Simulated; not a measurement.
## NbPO5 (P4/nmm): V_O (site 2), q = +2

Wanted: the geometry of V_O (site 2) at charge +2 in NbPO5 (P4/nmm), and the states that it brings. We take a cell of 56 host atoms with 1 O taken out.

Main program and level: unnamed code; plane-wave PAW DFT, PBEsol; relaxation and single points of a defect supercell at fixed charge in a uniform background.

### 1. The structure

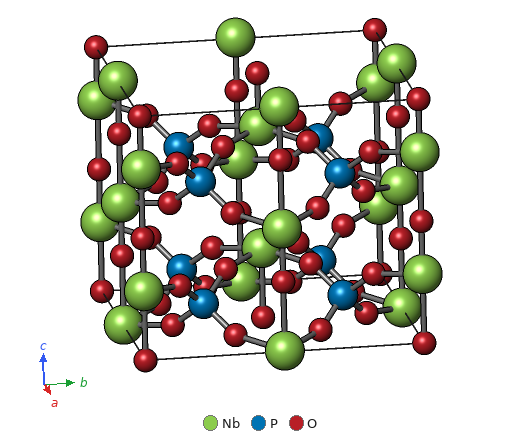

The cell as given, slightly off an axis (niobium green, phosphorus blue, oxygen red). Some periodic images of atoms are drawn too.

The cell holds 55 atoms: 8 Nb, 8 P and 39 O. Its edges and angles: a = 9.119 Å, b = 9.119 Å, c = 8.146 Å, α = 90.0°, β = 90.0°, γ = 90.0°. It derives from NbPO5 (space group P4/nmm). Nearest the centre at fractional (0.250, 0.250, 0.606): Nb3 at 1.77 Å, Nb31 at 2.30 Å, O19 at 2.82 Å, O9 at 2.82 Å, O17 at 2.82 Å, O11 at 2.82 Å, O46 at 2.84 Å, O37 at 2.84 Å. The cell carries charge +2.

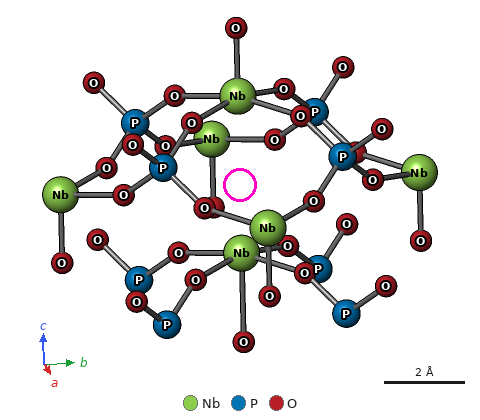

The atoms within 5 Å of the centre. A ring marks the centre wherever it is empty.

As a file:

```xyz
55
Lattice="6.4483 6.4483 0.0000 -6.4483 6.4483 0.0000 0.0000 0.0000 8.1461" Properties=species:S:1:pos:R:3 pbc="T T T"
Nb   -3.2242    6.4483    0.9018
Nb    3.2242    6.4483    0.9018
Nb    0.0000    3.2242    3.1712
Nb    0.0000    9.6725    3.1712
P     0.0000    0.0000    2.0365
P     0.0000    6.4483    2.0365
P    -3.2242    3.2242    2.0365
P     3.2242    3.2242    2.0365
O     0.0000    5.1904    2.9175
O     0.0000   11.6387    2.9175
O     0.0000    1.2580    2.9175
O     0.0000    7.7063    2.9175
O     0.0000    3.2242    0.8671
O     0.0000    9.6725    0.8671
O    -3.2242    6.4483    3.2059
O     3.2242    6.4483    3.2059
O    -1.9662    3.2242    2.9175
O    -1.9662    9.6725    2.9175
O     1.9662    3.2242    2.9175
O     1.9662    9.6725    2.9175
O    -5.1904    6.4483    1.1555
O     1.2580    6.4483    1.1555
O    -3.2242    8.4145    1.1555
O     3.2242    8.4145    1.1555
O    -3.2242    4.4821    1.1555
O     3.2242    4.4821    1.1555
O    -1.2580    6.4483    1.1555
O     5.1904    6.4483    1.1555
Nb   -3.2242    6.4483    4.9749
Nb    3.2242    6.4483    4.9749
Nb    0.0000    3.2242    7.2443
Nb    0.0000    9.6725    7.2443
P     0.0000    0.0000    6.1096
P     0.0000    6.4483    6.1096
P    -3.2242    3.2242    6.1096
P     3.2242    3.2242    6.1096
O     0.0000    5.1904    6.9906
O     0.0000   11.6387    6.9906
O     0.0000    1.2580    6.9906
O     0.0000    7.7063    6.9906
O     0.0000    9.6725    4.9402
O    -3.2242    6.4483    7.2789
O     3.2242    6.4483    7.2789
O    -1.9662    3.2242    6.9906
O    -1.9662    9.6725    6.9906
O     1.9662    3.2242    6.9906
O     1.9662    9.6725    6.9906
O    -5.1904    6.4483    5.2285
O     1.2580    6.4483    5.2285
O    -3.2242    8.4145    5.2285
O     3.2242    8.4145    5.2285
O    -3.2242    4.4821    5.2285
O     3.2242    4.4821    5.2285
O    -1.2580    6.4483    5.2285
O     5.1904    6.4483    5.2285
```

The host's dielectric constants go in as inputs: (4.22, 4.22, 4.06) for the electrons alone, (14.19, 14.19, 7.81) with the ions, computed on the host (DFPT, PBEsol).

The cell's shortest repeat is 8.1 Å.

### 2. Relaxing the atoms, PBEsol

Random displacements of about 0.03 Å break the site symmetry at the start, so that the relaxation can reach a distorted minimum if there is one. Forces are taken at one point at (¼, ¼, ¼). The cell holds 2 electrons fewer than the neutral one, with a uniform background that keeps it neutral on the whole.

The input, qp2.relax/input.yaml:

```yaml
crystal:
  lattice:
    - [6.44834436, 6.44834436, 0.0]
    - [-6.44834436, 6.44834436, 0.0]
    - [0.0, 0.0, 4.07303905]
  atoms:
    - { symbol: Nb, position: [0.25, 0.75, 0.22141392] }
    - { symbol: Nb, position: [0.75, 0.25, 0.22141392] }
    - { symbol: Nb, position: [0.25, 0.25, 0.77858608] }
    - { symbol: Nb, position: [0.75, 0.75, 0.77858608] }
    - { symbol: P, position: [0.0, 0.0, 0.5] }
    - { symbol: P, position: [0.5, 0.5, 0.5] }
    - { symbol: P, position: [0.0, 0.5, 0.5] }
    - { symbol: P, position: [0.5, 0.0, 0.5] }
    - { symbol: O, position: [0.40245816, 0.40245816, 0.71630465] }
    - { symbol: O, position: [0.90245816, 0.90245816, 0.71630465] }
    - { symbol: O, position: [0.09754184, 0.09754184, 0.71630465] }
    - { symbol: O, position: [0.59754184, 0.59754184, 0.71630465] }
    - { symbol: O, position: [0.25, 0.25, 0.2128988] }
    - { symbol: O, position: [0.75, 0.75, 0.2128988] }
    - { symbol: O, position: [0.25, 0.75, 0.7871012] }
    - { symbol: O, position: [0.75, 0.25, 0.7871012] }
    - { symbol: O, position: [0.09754184, 0.40245816, 0.71630465] }
    - { symbol: O, position: [0.59754184, 0.90245816, 0.71630465] }
    - { symbol: O, position: [0.40245816, 0.09754184, 0.71630465] }
    - { symbol: O, position: [0.90245816, 0.59754184, 0.71630465] }
    - { symbol: O, position: [0.09754184, 0.90245816, 0.28369535] }
    - { symbol: O, position: [0.59754184, 0.40245816, 0.28369535] }
    - { symbol: O, position: [0.40245816, 0.90245816, 0.28369535] }
    - { symbol: O, position: [0.90245816, 0.40245816, 0.28369535] }
    - { symbol: O, position: [0.09754184, 0.59754184, 0.28369535] }
    - { symbol: O, position: [0.59754184, 0.09754184, 0.28369535] }
    - { symbol: O, position: [0.40245816, 0.59754184, 0.28369535] }
    - { symbol: O, position: [0.90245816, 0.09754184, 0.28369535] }
  supercell: [1, 1, 2]
  defects: [{ vacancy: 40 }]
total_charge: 2
basis:
  ecutwfc: 420
  xc_grid: 2
hamiltonian:
  xc: pbesol
kpoints:
  mp_grid: { grid: [1, 1, 1], shift: [0.25, 0.25, 0.25] }
scf:
  occupations: { method: fixed }
  max_iter: 80
output:
  forces: true
  charged_corrections: { epsilon: [4.22, 4.22, 4.06], static_epsilon: [14.19, 14.19, 7.81] }
relax:
  f_tol: 0.02
  max_steps: 80
  random_displacement: { amplitude: 0.03, seed: 8714 }
checkpoint:
  write: "../qp2.relax.run"
  compress: false
  write_wavefunctions: true
  write_every: 100000
```

On the command line:

```sh
dft run input.yaml --threads 2 --pin off --max-ram 3768MiB --backend cpu --events-out ev --progress --plain --runs-dir out
```

Numbers of over 12 decimals in the logs are rounded to 6 here.

What it wrote:

```text
[... repeated set-up lines and file paths are left out, and long positions are rounded to six places ...]
Engine: dft, aarch64-unknown-linux-gnu
Pseudopotentials: kind: paw
Pseudopotential: Nb, paw, valence charge 13, recommended cutoff 420 eV (normal), Nb.paw
Pseudopotential: P, paw, valence charge 5, recommended cutoff 420 eV (normal), P.paw
Pseudopotential: O, paw, valence charge 6, recommended cutoff 420 eV (normal), O.paw
Functional definition: PBEsol
  exchange = pbesol_x
  correlation = pbesol_c
Crystal: 55 atoms, lattice volume = 677.447 Å³
Basis set: ecut = 420 eV, 13311 PW (Γ), exchange–correlation on 128×128×120 points (8 copies of the dense FFT grid, shifted against one another)
Bands: 243, of which v1, the nominal top of the filled ones, is band 188 counted from 1 (187 counted from 0)
Symmetry: 1 space group operations
k-points: 1
Non-local potential: Nb, projectors of the file, l = 0: 3, l = 1: 2, l = 2: 2, l = 3: 1
Non-local potential: P, projectors of the file, l = 0: 2, l = 1: 2, l = 2: 2
Non-local potential: O, projectors of the file, l = 0: 2, l = 1: 2, l = 2: 1
PAW form: soft (Blöchl's): semilocal exchange-correlation on the pseudo side does not see the compensation charge
PAW frozen core: Nb, regenerated for the run's functional, and the local potential with it (the file was generated under x = pbe(κ = 0.804, μ = 0.219515), c = pbe(β = 0.066725))
PAW frozen core: P, regenerated for the run's functional, and the local potential with it (the file was generated under x = pbe(κ = 0.804, μ = 0.219515), c = pbe(β = 0.066725))
PAW frozen core: O, regenerated for the run's functional, and the local potential with it (the file was generated under x = pbe(κ = 0.804, μ = 0.219515), c = pbe(β = 0.066725))
PAW one-centre angular grid: Nb, 590 points (default); XC on 64 Gauss nodes
PAW one-centre angular grid: P, 110 points (default); XC on 64 Gauss nodes
PAW one-centre angular grid: O, 110 points (default); XC on 64 Gauss nodes
Initial density: superposition of atomic densities (neutral atoms scaled as one to the charged cell's electrons: chi_scale 0, normalization atom), corrected by the library's trained network
Initial wavefunctions: pseudopotential atomic-orbital guess
Functional: x = pbesol(κ = 0.804, μ = 0.123457), c = pbesol(β = 0.046)
SCF iter   1: F=—  HF=-63808.057118 eV  |F-HF|=—  |Δ(HF+E_count)|=         —  Δρ=1.33e-2  dr2=4.29e0  ethr=1.77e-3  ⟨swp⟩=5.0  Hψ=827  notcnv=0  defer=50
preconditioner: auto → Resta (q_TF=auto, 2.473 Å⁻¹)  ε∞=4.6  [insulator: Δε(μ)=2.439 eV  Ē_g=13.253 eV  n_scr=162 (ndim 8)  ℏωp=25.2 eV  f_vac=0.077  ε∞_Penn≈4.6]
SCF iter   2: F=—  HF=-63807.223078 eV  |F-HF|=—  |Δ(HF+E_count)|=   8.34e-1  Δρ=7.84e-3  dr2=8.93e-1  ethr=1.14e-3  ⟨swp⟩=3.0  Hψ=258  notcnv=0  defer=52
SCF iter   3: F=—  HF=-63807.052575 eV  |F-HF|=—  |Δ(HF+E_count)|=   1.71e-1  Δρ=6.32e-3  dr2=3.82e-1  ethr=2.37e-4  ⟨swp⟩=3.0  Hψ=375  notcnv=0  defer=53
SCF iter   4: F=—  HF=-63806.984422 eV  |F-HF|=—  |Δ(HF+E_count)|=   6.82e-2  Δρ=2.73e-3  dr2=7.85e-2  ethr=1.02e-4  ⟨swp⟩=3.0  Hψ=377  notcnv=0  defer=53
SCF iter   5: F=—  HF=-63806.978278 eV  |F-HF|=—  |Δ(HF+E_count)|=   6.14e-3  Δρ=1.32e-3  dr2=1.30e-2  ethr=2.09e-5  ⟨swp⟩=3.0  Hψ=376  notcnv=0  defer=53
SCF iter   6: F=—  HF=-63806.979721 eV  |F-HF|=—  |Δ(HF+E_count)|=   1.44e-3  Δρ=6.39e-4  dr2=4.06e-3  ethr=3.46e-6  ⟨swp⟩=3.0  Hψ=396  notcnv=0  defer=53
SCF iter   7: F=—  HF=-63806.982390 eV  |F-HF|=—  |Δ(HF+E_count)|=   2.67e-3  Δρ=3.69e-4  dr2=1.23e-3  ethr=1.08e-6  ⟨swp⟩=3.0  Hψ=375  notcnv=0  defer=53
SCF iter   8: F=—  HF=-63806.982542 eV  |F-HF|=—  |Δ(HF+E_count)|=   1.52e-4  Δρ=1.17e-4  dr2=1.26e-4  ethr=3.28e-7  ⟨swp⟩=3.0  Hψ=318  notcnv=0  defer=53
SCF iter   9: F=—  HF=-63806.982676 eV  |F-HF|=—  |Δ(HF+E_count)|=   1.34e-4  Δρ=9.98e-5  dr2=9.67e-5  ethr=3.36e-8  ⟨swp⟩=3.0  Hψ=394  notcnv=0  defer=53
SCF iter  10: F=—  HF=-63806.982670 eV  |F-HF|=—  |Δ(HF+E_count)|=   5.80e-6  Δρ=4.19e-5  dr2=1.31e-5  ethr=2.57e-8  ⟨swp⟩=2.0  Hψ=315  notcnv=0  defer=53
SCF iter  11: F=-63806.982676 eV  HF=-63806.982675 eV  |F-HF|=3.71e-7  |Δ(HF+E_count)|=   4.89e-6  Δρ=1.37e-5  dr2=1.64e-6  ethr=2.66e-9  ⟨swp⟩=4.0  Hψ=740  notcnv=0
SCF 1 converged in 11 iterations: F = -63806.982676 eV  dr2 = 1.64e-6
  greatest PAW one-centre occupation: 0.998 electrons in one spin orbital (limit 2), on the Nb atom at site 0 (counted from 0), in its partial waves of l = 0
relax step   1: F+E_penalty+E_count = -63806.98267554 eV  Δ(F+E_penalty+E_count) = +0.000e0 eV  max|allowed force component| = 5.410e0 eV/Å  Δτ_max = 0.0000 Å  (11 SCF iters, dr2 threshold 1.00e-5 eV, accepted)
[... the SCF cycles and remarks between the steps are left out from here to the last step ...]
relax step   2: F+E_penalty+E_count = -63808.87692289 eV  Δ(F+E_penalty+E_count) = -1.894e0 eV  max|allowed force component| = 2.903e0 eV/Å  Δτ_max = 0.1950 Å  (8 SCF iters, dr2 threshold 1.00e-4 eV, accepted)
relax step   3: F+E_penalty+E_count = -63809.48223690 eV  Δ(F+E_penalty+E_count) = -6.053e-1 eV  max|allowed force component| = 6.064e-1 eV/Å  Δτ_max = 0.2000 Å  (8 SCF iters, dr2 threshold 1.00e-4 eV, accepted)
relax step   4: F+E_penalty+E_count = -63809.56524974 eV  Δ(F+E_penalty+E_count) = -8.301e-2 eV  max|allowed force component| = 8.707e-1 eV/Å  Δτ_max = 0.2000 Å  (8 SCF iters, dr2 threshold 2.30e-5 eV, accepted)
relax step   5: F+E_penalty+E_count = -63809.57223103 eV  Δ(F+E_penalty+E_count) = -6.981e-3 eV  max|allowed force component| = 3.739e-1 eV/Å  Δτ_max = 0.1614 Å  (7 SCF iters, dr2 threshold 4.74e-5 eV, accepted)
relax step   6: F+E_penalty+E_count = -63809.63452626 eV  Δ(F+E_penalty+E_count) = -6.230e-2 eV  max|allowed force component| = 1.616e-1 eV/Å  Δτ_max = 0.1156 Å  (7 SCF iters, dr2 threshold 2.58e-5 eV, accepted)
relax step   7: F+E_penalty+E_count = -63809.64157824 eV  Δ(F+E_penalty+E_count) = -7.052e-3 eV  max|allowed force component| = 3.914e-2 eV/Å  Δτ_max = 0.0221 Å  (6 SCF iters, dr2 threshold 4.81e-6 eV, accepted)
relax step   8: F+E_penalty+E_count = -63809.64102593 eV  Δ(F+E_penalty+E_count) = +5.523e-4 eV  max|allowed force component| = 5.172e-2 eV/Å  Δτ_max = 0.0101 Å  (8 SCF iters, rejected (line search))
relax step   9: F+E_penalty+E_count = -63809.64198163 eV  Δ(F+E_penalty+E_count) = -4.034e-4 eV  max|allowed force component| = 3.297e-2 eV/Å  Δτ_max = 0.0050 Å  (8 SCF iters, accepted)
SCF iter   1: F=—  HF=-63809.641102 eV  |F-HF|=—  |Δ(HF+E_count)|=         —  Δρ=6.45e-4  dr2=1.38e-3  ethr=4.35e-6  ⟨swp⟩=5.0  Hψ=465  notcnv=0  defer=53
SCF iter   2: F=—  HF=-63809.640864 eV  |F-HF|=—  |Δ(HF+E_count)|=   2.37e-4  Δρ=3.61e-4  dr2=4.61e-4  ethr=3.68e-7  ⟨swp⟩=2.0  Hψ=275  notcnv=0  defer=53
SCF iter   3: F=—  HF=-63809.640820 eV  |F-HF|=—  |Δ(HF+E_count)|=   4.37e-5  Δρ=2.68e-4  dr2=5.47e-4  ethr=1.23e-7  ⟨swp⟩=2.0  Hψ=316  notcnv=0  defer=53
SCF iter   4: F=—  HF=-63809.640747 eV  |F-HF|=—  |Δ(HF+E_count)|=   7.39e-5  Δρ=3.74e-5  dr2=5.49e-6  ethr=1.23e-7  ⟨swp⟩=2.0  Hψ=316  notcnv=0  defer=53
SCF iter   5: F=—  HF=-63809.642000 eV  |F-HF|=—  |Δ(HF+E_count)|=   1.25e-3  Δρ=2.13e-5  dr2=2.84e-6  ethr=1.46e-9  ⟨swp⟩=3.0  Hψ=400  notcnv=0  defer=53
SCF iter   6: F=—  HF=-63809.642000 eV  |F-HF|=—  |Δ(HF+E_count)|=   2.58e-8  Δρ=6.24e-6  dr2=2.57e-7  ethr=7.54e-10  ⟨swp⟩=2.0  Hψ=330  notcnv=0  defer=53
SCF iter   7: F=-63809.642000 eV  HF=-63809.642000 eV  |F-HF|=1.95e-8  |Δ(HF+E_count)|=   3.17e-8  Δρ=3.44e-6  dr2=7.58e-8  ethr=2.66e-11  ⟨swp⟩=5.0  Hψ=756  notcnv=0
SCF 10 converged in 7 iterations: F = -63809.642000 eV  dr2 = 7.58e-8
relax step  10: F+E_penalty+E_count = -63809.64199997 eV  Δ(F+E_penalty+E_count) = -1.834e-5 eV  max|allowed force component| = 1.255e-2 eV/Å  Δτ_max = 0.0083 Å  (7 SCF iters, accepted)
NSCF: frozen V_eff on 1 k-points
the band table was solved once a step of the walk had ended and its energy, with any forces and stress, was formed, with the checks that follow a solve (1142 applications of the Hamiltonian). They found nothing against the state; [...]
SCF converged after 7 iterations
Free energy (F): -63809.642000 eV
Harris-Foulkes:  -63809.642000 eV  (|F-HF|=1.95e-8)
Internal energy: -63809.642000 eV  (E = F + TS)
E sigma→0 (E₀):  -63809.642000 eV
Fermi energy:    5.484334 eV
--- Per-component energies (eV) ---
  E_band       = -2478.803282
  E_kinetic    = 10602.755252
  E_local      = -25988.433517  (includes V_loc(G=0)·N_el)
  E_nonlocal   = 3056.428043
  E_hartree    = 8990.568314
  E_xc         = -4708.453487
  E_vxc        = -5807.899675  (∫ρ·V_xc dr)
  E_paw        = -34515.472726  (= ΣΔE_a)
  E_vpaw       = -2322.886926  (= ΣTr[D̂ρ^β])
  E_aug_tail   = 0.096493  (compensation charges beyond the density's cutoff)
  E_ewald      = -21250.385041
  E_core_change = 3.254668  (= ΣΔE_core)
  E_smearing   = -0.000000  (= −TS)
  E_closure    = 0.000000  (closes the sum)
  E_deformation_potential = 28.252609  (in the stress; not in F)
  Σ components = -63809.642000   (vs F -63809.642000, Δ=0.00e0)
--- Forces (eV/Å), atoms counted from 1 ---
  atom   1  Nb     0.00008422    -0.00023570     0.01216100
  atom   2  Nb     0.00297435    -0.00103047     0.00189628
  atom   3  Nb    -0.00336137    -0.00024319    -0.00763081
  [... 5 atoms left out ...]
  atom   9  O     -0.00059425     0.00233239     0.00245197
  [... 1 atom left out ...]
  atom  11  O      0.00103558    -0.00350841     0.00243993
  [... 5 atoms left out ...]
  atom  17  O      0.00386950    -0.00065296     0.00143771
  [... 1 atom left out ...]
  atom  19  O      0.00037527    -0.00043937     0.00202333
  [... 11 atoms left out ...]
  atom  31  Nb    -0.00375481    -0.00179663     0.00695434
  [... 5 atoms left out ...]
  atom  37  O      0.00082072    -0.00057008    -0.00408043
  [... 1 atom left out ...]
  atom  39  O     -0.00101042     0.00275357    -0.00587677
  [... 4 atoms left out ...]
  atom  44  O     -0.00041001    -0.00044744     0.00230200
  [... 1 atom left out ...]
  atom  46  O      0.00048237     0.00132211     0.00118280
  [... 9 atoms left out ...]
  max |Σ_I F_I| component: 5.69e-5 eV/Å
--- Charged-cell corrections in eV (Makov–Payne, q = +2.000 e, ε = [14.190, 14.190, 7.810]) ---
  F (periodic)     = -63809.642000  (uncorrected; the corrections below are reported, never added to it)
  E_corr1          = +0.790492  (monopole, q²α_M/2ε̄L, of the cell on which ε is isotropic)
  F Makov-Payne    = -63808.851508  (F + E_corr1; no measured alignment; for a localised charge, not one spread in a band: unchecked)
  no potential alignment in this run, which stands beside a crystal: run the host's input off dft write-host-input, and read the two finished runs by dft place-levels (neither reads a slab, a wire or a sheet, whose cell leaves a vacuum)
--- Band table (eV) ---
  k-point 0: bands = ["-50.1249", "-50.0430", "-48.9641", "-48.9238", [... 235 left out ...] "15.4003", "15.4667", "15.5031", "15.5263"]
--- Relaxed structure (10 steps of the walk, 9 accepted, 0 SCFs on fresh bases) ---
  F+E_penalty+E_count = -63809.64199997 eV   max|allowed force component| = 1.255e-2 eV/Å
  atoms:
    - { symbol: Nb, position: [0.249682, 0.750293, 0.111632] }
    - { symbol: Nb, position: [0.749650, 0.250316, 0.111708] }
    - { symbol: Nb, position: [0.249538, 0.250198, 0.339400] }
    [... 5 atoms left out ...]
    - { symbol: O, position: [0.399488, 0.400222, 0.356493] }
    [... 1 atom left out ...]
    - { symbol: O, position: [0.099595, 0.100202, 0.356281] }
    [... 5 atoms left out ...]
    - { symbol: O, position: [0.099597, 0.400245, 0.360717] }
    [... 1 atom left out ...]
    - { symbol: O, position: [0.399640, 0.100321, 0.360687] }
    [... 11 atoms left out ...]
    - { symbol: Nb, position: [0.249502, 0.250069, 0.889370] }
    [... 5 atoms left out ...]
    - { symbol: O, position: [0.396682, 0.397258, 0.849064] }
    [... 1 atom left out ...]
    - { symbol: O, position: [0.102298, 0.102814, 0.849726] }
    [... 4 atoms left out ...]
    - { symbol: O, position: [0.103457, 0.396200, 0.840538] }
    [... 1 atom left out ...]
    - { symbol: O, position: [0.395656, 0.104002, 0.840731] }
    [... 9 atoms left out ...]
```

Run time: 2.4 min. Hardware: 2 threads of Arm Neoverse V2, shared host; peak memory 1.2 GiB.

The steps of the relaxation:

```csv
step,energy less that of the first step (eV),largest force component (eV/Å)
1,0.0000,5.4098
2,-1.8942,2.9032
3,-2.4996,0.6064
4,-2.5826,0.8707
5,-2.5896,0.3739
6,-2.6519,0.1616
7,-2.6589,0.0391
8,-2.6583,0.0517
9,-2.6593,0.0330
10,-2.6593,0.0126
```

Relaxation step 8 was tried and not accepted.

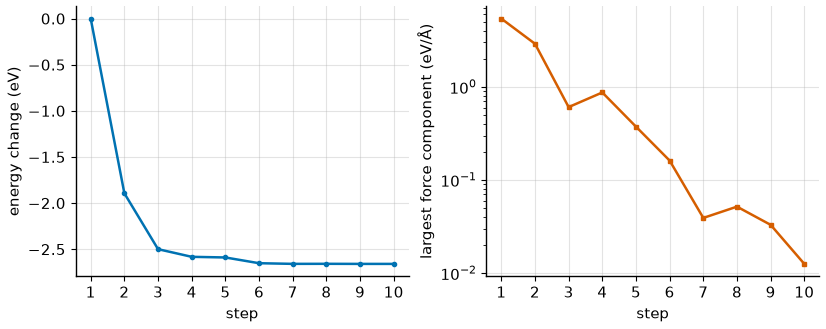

Energy and largest force along the relaxation.

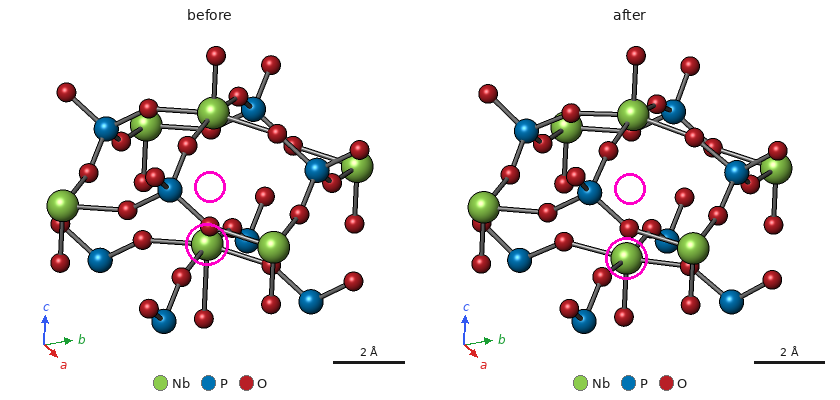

Before and after: the atoms that start within 5 Å of the centre. Nb3, which moves most, is ringed if it is among them. A ring with no atom in it marks the empty centre.

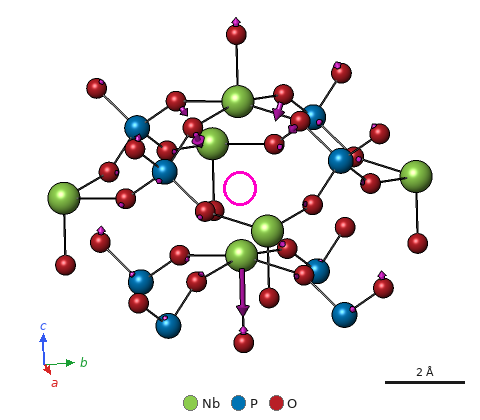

Displacements in the relaxation from the typed sites near the centre, exaggerated, the mean shift taken out; the longest in the cell stands for 0.40 Å. A ring marks the centre wherever it is empty.

The atoms that moved most (Å, from the sites as typed, ahead of the random displacement, the mean shift of all atoms taken out):

```csv
atom,dx,dy,dz,length
Nb3,0.000,0.000,-0.402,0.402
O44,0.082,-0.001,-0.139,0.161
O46,-0.082,-0.001,-0.137,0.160
O37,0.000,-0.070,-0.069,0.098
O39,0.001,0.066,-0.064,0.092
O13,-0.001,-0.001,0.077,0.077
O12,0.000,-0.009,0.075,0.076
O10,0.000,0.008,0.074,0.074
```

The largest force component ends at 0.0126 eV/Å, within the tolerance of 0.02 eV/Å. The energy fell by 2.66 eV, counted from the randomly displaced start.

Neighbours of the ideal centre at the end:

```csv
atom,distance (Å)
Nb3,2.175
Nb31,2.305
O46,2.679
O44,2.683
O37,2.738
O39,2.746
O19,2.781
O17,2.787
O9,2.807
O11,2.811
```

[end of part 1 of 2]

[Logs are printed without paths, hosts, clocks, repeated set-up lines and the standing remarks that a program may print on its own settings, such as how far it seeks lower states.]

[Hosts, paths, dates, database ids (printed as entryN), source tags and the programs' standing remarks are cut or masked in the printed files.]

[A defect's name tells the site on which it was built; relaxed atoms can leave that site.]

[For some hosts the program warned that the k-mesh of the response run may be too coarse for force constants and the static dielectric constant; such warnings are not shown here.]
